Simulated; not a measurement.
# CH₄Cl₂Si: one molecule under many settings

How do the results and run time of CH₄Cl₂Si respond when the settings are drawn wide?

Program: an electronic-structure code, Gaussian basis. Level of theory: the settings change from run to run. These are calculated values, not measurements.

### Step 1. The molecule

An earlier PBE0-D4 in a triple-zeta def2 set relaxation fixed the geometry.

SMILES `C[SiH](Cl)Cl`, 8 atoms, charge 0, spin multiplicity 1.

Atoms are counted from 1 here; the program's logs count them from 0.

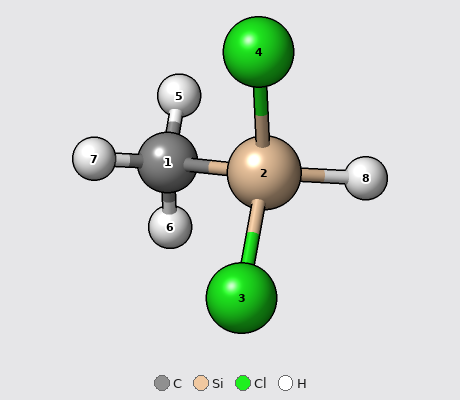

The geometry (carbon grey, silicon light orange, chlorine green, hydrogen white); atoms are numbered from 1 in the order of the file.

### Step 2. wB97M-V/def2-SVPD

This run has high accuracy, the search for lower states set to light.

in.yaml reads:

```yaml
crystal:
  periodic: [false, false, false]
  atoms:
    - {symbol: C, position_ang: [-0.168190, 1.000114, -0.142976]}
    - {symbol: Si, position_ang: [0.058122, -0.802729, 0.188931]}
    - {symbol: Cl, position_ang: [1.964678, -1.153608, 0.852681]}
    - {symbol: Cl, position_ang: [-0.248001, -1.870346, -1.533020]}
    - {symbol: H, position_ang: [-1.182569, 1.191419, -0.501005]}
    - {symbol: H, position_ang: [-0.003386, 1.573941, 0.772071]}
    - {symbol: H, position_ang: [0.539945, 1.340051, -0.901053]}
    - {symbol: H, position_ang: [-0.868499, -1.335942, 1.208573]}
basis:
  gaussian: {orbitals: def2-SVPD}
hamiltonian: {xc: {name: wB97M-V}}
accuracy: high
scf: {lower_state_search: light}
```

Command:

```
$ dft run in.yaml --threads 2 --pin off --events-out ev --progress --plain --max-ram 32768MiB --backend cpu
```

Log, cut to the lines that bear on the results:

```text
Functional definition: wB97M-V
  name "wB97M-V"
  cite "Mardirossian & Head-Gordon, J. Chem. Phys. 144, 214110 (2016) doi:10.1063/1.4952647"
  cite "Becke, J. Chem. Phys. 107, 8554 (1997) doi:10.1063/1.475007"
  cite "Vydrov & Van Voorhis, J. Chem. Phys. 133, 244103 (2010) doi:10.1063/1.3521275"
  # Of w^i u^j: cxij and so on, Table III.
[...]
  gx(w, u) = 1 - cx + cx01*u + cx10*w
  gss(w, u) = css00 + css04*u^4 + css10*w + css20*w^2 + css43*w^4*u^3
  gos(w, u) = cos00 + cos10*w + (cos20 + cos21*u)*w^2 + (cos60 + cos61*u)*w^6
[...]
      + integral(e_c_pw_mod_opposite_spin*gos(b97_w_opposite, b97_u_opposite)) + vv10(b, c)
2491 factors; integrals over basis functions are off by at most 3.6e-9 eV
567 factors; integrals over basis functions are off by at most 1.8e-9 eV
[...]
mean field -34015.35923641 eV, -1250.0413954994 hartree, gradient 3.4e-8 eV, S^2 0.000000; 0 other end points of the search recorded, 0 dependent functions left out
reference -34015.35924201 eV, -1250.0413957051 hartree; 29, 29 occupied and 101, 101 virtual orbitals, 2491 factors
Total energy: -34015.35924201 eV, -1250.0413957051 hartree
```

Run time: 40 s. Hardware: 2 threads, shared host; peak memory 0.98 GiB.

### Step 3. LC-wPBE/def2-mTZVP

Options: charge -1, multiplicity 2, coordinates scaled by 1.05.

in.yaml reads:

```yaml
crystal:
  periodic: [false, false, false]
  atoms:
    - {symbol: C, position_ang: [-0.176599, 1.050119, -0.150125]}
    - {symbol: Si, position_ang: [0.061028, -0.842866, 0.198378]}
    - {symbol: Cl, position_ang: [2.062912, -1.211289, 0.895315]}
    - {symbol: Cl, position_ang: [-0.260401, -1.963863, -1.609671]}
    - {symbol: H, position_ang: [-1.241698, 1.250990, -0.526055]}
    - {symbol: H, position_ang: [-0.003555, 1.652639, 0.810674]}
    - {symbol: H, position_ang: [0.566942, 1.407053, -0.946106]}
    - {symbol: H, position_ang: [-0.911924, -1.402739, 1.269002]}
basis:
  gaussian: {orbitals: def2-mTZVP}
total_charge: -1
magnetization: {spin_polarized: true, initial_magnetization: 1}
hamiltonian: {xc: {name: LC-wPBE}}
output: {forces: true}
```

Launched as before.

Log, cut to the lines that bear on the results:

```text
Functional definition: LC-wPBE
  name "LC-wPBE"
  cite "Vydrov & Scuseria, J. Chem. Phys. 125, 234109 (2006) doi:10.1063/1.2409292"
  cite "Heyd & Scuseria, J. Chem. Phys. 120, 7274 (2004) doi:10.1063/1.1668634"
  cite "Ernzerhof & Perdew, J. Chem. Phys. 109, 3313 (1998) doi:10.1063/1.476928"
  cite "Perdew, Burke & Ernzerhof, Phys. Rev. Lett. 77, 3865 (1996) doi:10.1103/PhysRevLett.77.3865"
  parent pbe
[...]
1032 factors; their error is unknown
342 factors; integrals over basis functions are off by at most 1.6e-5 eV
[...]
mean field -34017.27397709 eV, -1250.1117609215 hartree, gradient 2.8e-5 eV, S^2 0.753967; 4 other end points of the search recorded, 0 dependent functions left out
[...]
reference -34017.27397710 eV, -1250.1117609218 hartree; 30, 29 occupied and 67, 68 virtual orbitals, 1032 factors
Total energy: -34017.27397710 eV, -1250.1117609218 hartree
Atom 0 at    -0.176599     1.050119    -0.150125 Å, force    -0.553592     0.740687     0.290543 eV/Å
Atom 1 at     0.061028    -0.842866     0.198378 Å, force    -0.616173     0.203800     0.509323 eV/Å
Atom 2 at     2.062912    -1.211289     0.895315 Å, force     2.469684     0.354476     1.734213 eV/Å
Atom 3 at    -0.260401    -1.963863    -1.609671 Å, force    -1.459200    -0.917794    -2.500986 eV/Å
Atom 4 at    -1.241698     1.250990    -0.526055 Å, force     1.516233    -0.087509     0.519290 eV/Å
Atom 5 at    -0.003555     1.652639     0.810674 Å, force    -0.287828    -0.672547    -1.428616 eV/Å
Atom 6 at     0.566942     1.407053    -0.946106 Å, force    -1.062943    -0.589007     1.161652 eV/Å
Atom 7 at    -0.911924    -1.402739     1.269002 Å, force    -0.006179     0.967894    -0.285419 eV/Å
Dipole moment:    -0.209030     0.533721     0.033400 e Å
```

Run time: 11 s. Hardware: 2 threads, shared host.

Largest force 3.039 eV/Å, ⟨S²⟩ 0.754.

### Step 4. PBE-QIDH/def2-mTZVP

Set apart from the defaults: atoms shaken by 0.15 Å.

in.yaml reads:

```yaml
crystal:
  periodic: [false, false, false]
  atoms:
    - {symbol: C, position_ang: [-0.171419, 0.985514, -0.198773]}
    - {symbol: Si, position_ang: [-0.280866, -0.727067, -0.047148]}
    - {symbol: Cl, position_ang: [2.080039, -1.324343, 0.943175]}
    - {symbol: Cl, position_ang: [-0.346274, -1.934458, -1.227720]}
    - {symbol: H, position_ang: [-1.053536, 1.184300, -0.699241]}
    - {symbol: H, position_ang: [-0.078752, 1.358789, 0.655872]}
    - {symbol: H, position_ang: [0.652515, 1.429241, -0.834898]}
    - {symbol: H, position_ang: [-0.962930, -1.514491, 1.176699]}
basis:
  gaussian: {orbitals: def2-mTZVP}
hamiltonian: {xc: {name: PBE-QIDH}}
output: {forces: true}
```

The command is unchanged.

Log, cut to the lines that bear on the results:

```text
Functional definition: PBE-QIDH
  name "PBE-QIDH"
  cite "Brémond, Sancho-García, Pérez-Jiménez & Adamo, J. Chem. Phys. 141, 031101 (2014) doi:10.1063/1.4890314"
  cite "Perdew, Burke & Ernzerhof, Phys. Rev. Lett. 77, 3865 (1996) doi:10.1103/PhysRevLett.77.3865"
[...]
874 factors; integrals over basis functions are off by at most 1.1e-3 eV
[...]
mean field -33997.51327331 eV, -1249.3855684520 hartree, gradient 2.5e-6 eV, S^2 0.000000; 0 other end points of the search recorded, 0 dependent functions left out
16 core orbitals not correlated: weight in the atoms' cores, before any rotation towards them, 1.000 or more for the frozen orbitals, at most 0.000 for the correlated occupied ones
reference -33997.51328523 eV, -1249.3855688900 hartree; 13, 13 occupied and 68, 68 virtual orbitals, 874 factors
second order -15.45931347 eV of doubles, -0.00000000 eV of singles
[...]
Total energy: -34002.66638972 eV, -1249.5749419870 hartree
Atom 0 at    -0.171419     0.985514    -0.198773 Å, force     1.799455    -0.887150    -7.713238 eV/Å
Atom 1 at    -0.280866    -0.727067    -0.047148 Å, force     3.471668     4.540082    14.344845 eV/Å
Atom 2 at     2.080039    -1.324343     0.943175 Å, force    -2.065313     0.794923    -0.875033 eV/Å
Atom 3 at    -0.346274    -1.934458    -1.227720 Å, force    -0.814901   -10.304581   -11.903595 eV/Å
Atom 4 at    -1.053536     1.184300    -0.699241 Å, force    -2.116080     1.433619    -0.711930 eV/Å
Atom 5 at    -0.078752     1.358789     0.655872 Å, force     0.280976     3.490042     7.272492 eV/Å
Atom 6 at     0.652515     1.429241    -0.834898 Å, force    -0.862505    -1.037229     0.684352 eV/Å
Atom 7 at    -0.962930    -1.514491     1.176699 Å, force     0.306700     1.970295    -1.097893 eV/Å
Dipole moment:    -1.138363     0.551790    -0.682890 e Å
```

Run time: 7 s. Hardware: 2 threads, shared host.

Largest force 15.765 eV/Å, dipole 6.91 D.

### Step 5. revPBE/6-31++G**

This run has charge -1, multiplicity 2, a grid of angular degree 23, D3(BJ) dispersion, high accuracy.

in.yaml reads:

```yaml
crystal:
  periodic: [false, false, false]
  atoms:
    - {symbol: C, position_ang: [-0.168190, 1.000114, -0.142976]}
    - {symbol: Si, position_ang: [0.058122, -0.802729, 0.188931]}
    - {symbol: Cl, position_ang: [1.964678, -1.153608, 0.852681]}
    - {symbol: Cl, position_ang: [-0.248001, -1.870346, -1.533020]}
    - {symbol: H, position_ang: [-1.182569, 1.191419, -0.501005]}
    - {symbol: H, position_ang: [-0.003386, 1.573941, 0.772071]}
    - {symbol: H, position_ang: [0.539945, 1.340051, -0.901053]}
    - {symbol: H, position_ang: [-0.868499, -1.335942, 1.208573]}
basis:
  gaussian: {orbitals: "6-31++G**", final_grid: {core_spheres: 8, valence_spheres: 7, degree: 23}}
total_charge: -1
magnetization: {spin_polarized: true, initial_magnetization: 1}
hamiltonian: {xc: {name: revPBE}, dispersion: d3bj}
accuracy: high
```

Launched as before.

Log, cut to the lines that bear on the results:

```text
Functional definition: revPBE
  name "revPBE"
  cite "Zhang & Yang, Phys. Rev. Lett. 80, 890 (1998) doi:10.1103/PhysRevLett.80.890"
  cite "Perdew, Burke & Ernzerhof, Phys. Rev. Lett. 77, 3865 (1996) doi:10.1103/PhysRevLett.77.3865"
[...]
2339 factors; integrals over basis functions are off by at most 3.9e-9 eV
[...]
mean field -34019.81126991 eV, -1250.2050047127 hartree, gradient 3.1e-8 eV, S^2 0.750072; 10 other end points of the search recorded, 0 dependent functions left out
reference -34019.81127352 eV, -1250.2050048455 hartree; 30, 29 occupied and 82, 83 virtual orbitals, 2339 factors
Total energy: -34020.31615095 eV, -1250.2235587488 hartree
```

Run time: 11 s. Hardware: 2 threads, shared host.

⟨S²⟩ 0.750.

### Step 6. rPW86-PBE/def2-TZVP

Set apart from the defaults: a point charge of -1.00 e beside it, D3(BJ) dispersion, the search for lower states set to off.

Changes to in.yaml since step 5:

```diff
@@ -12,6 +12,5 @@
 basis:
-  gaussian: {orbitals: "6-31++G**", final_grid: {core_spheres: 8, valence_spheres: 7, degree: 23}}
-total_charge: -1
-magnetization: {spin_polarized: true, initial_magnetization: 1}
-hamiltonian: {xc: {name: revPBE}, dispersion: d3bj}
-accuracy: high
+  gaussian: {orbitals: def2-TZVP, point_charges: [{charge: -1.00, position_ang: [4.969, 0.736, 0.583]}]}
+hamiltonian: {xc: {name: rPW86-PBE}, dispersion: d3bj}
+scf: {lower_state_search: off}
+output: {forces: true}
```

Same command.

Log, cut to the lines that bear on the results:

```text
Functional definition: rPW86-PBE
  name "rPW86-PBE"
  cite "Murray, Lee & Langreth, J. Chem. Theory Comput. 5, 2754 (2009) doi:10.1021/ct900365q"
  cite "Perdew, Burke & Ernzerhof, Phys. Rev. Lett. 77, 3865 (1996) doi:10.1103/PhysRevLett.77.3865"
  parent pbe
[...]
1120 factors; their error is unknown
[...]
mean field -34061.18885493 eV, -1251.7256029157 hartree, gradient 5.3e-6 eV, S^2 0.000000; 0 other end points of the search recorded, 0 dependent functions left out
[...]
reference -34061.18895932 eV, -1251.7256067519 hartree; 29, 29 occupied and 137, 137 virtual orbitals, 1120 factors
Total energy: -34061.40335202 eV, -1251.7334855383 hartree
Atom 0 at    -0.168190     1.000114    -0.142976 Å, force    -0.208363     0.181560    -0.090436 eV/Å
Atom 1 at     0.058122    -0.802729     0.188931 Å, force     0.784029     0.030265     0.707534 eV/Å
Atom 2 at     1.964678    -1.153608     0.852681 Å, force    -0.001936     0.072367    -0.029754 eV/Å
Atom 3 at    -0.248001    -1.870346    -1.533020 Å, force    -0.262902    -0.375382    -0.638506 eV/Å
Atom 4 at    -1.182569     1.191419    -0.501005 Å, force    -0.162395     0.073500    -0.056592 eV/Å
Atom 5 at    -0.003386     1.573941     0.772071 Å, force     0.068612     0.049470     0.081347 eV/Å
Atom 6 at     0.539945     1.340051    -0.901053 Å, force     0.129415     0.023027    -0.027313 eV/Å
Atom 7 at    -0.868499    -1.335942     1.208573 Å, force    -0.255520    -0.027247     0.041091 eV/Å
Dipole moment:     0.180499     0.431891     0.157348 e Å
Checks for a lower state left out: stability, starts, cluster_reference, orbital_swaps, neighbouring_geometries, increment
```

Run time: 4.2 s. Hardware: 2 threads, shared host.

Largest force 1.057 eV/Å, dipole 2.37 D.

(Part 1 of 2 ends here.)
